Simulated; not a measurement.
# Relaxation around an H vacancy in BaH₂

An H vacancy in BaH₂, a crystal with space group Pnma: charge state −1, in a supercell of 95 atoms. The atoms were relaxed with PBEsol.

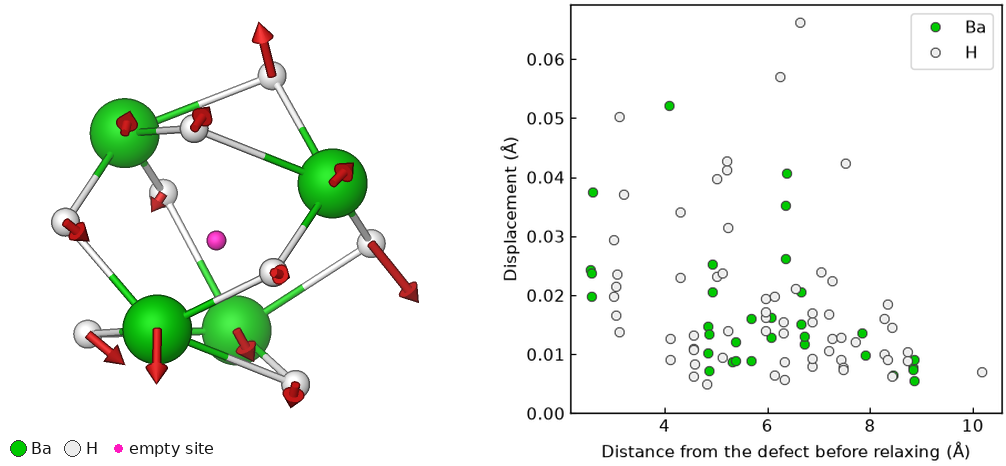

Left: the surroundings of the defect before relaxing, with arrows 30 times as long as the displacements. Right: how far each atom moves.

The nearest neighbours of the empty site are four Ba. Their distance from it grows from 2.57 to 2.59 Å on average. The largest displacement is 0.07 Å; beyond 5.3 Å, half the shortest distance between a defect and its periodic image, no atom moves by more than 0.07 Å.

The run (relaxation of atoms, PBEsol, Ba32H63, 95 atoms, charge -1, k-mesh 1×1×1, cutoff 420 eV) took 2.5 min on 4 threads of Arm Neoverse V1, shared host.
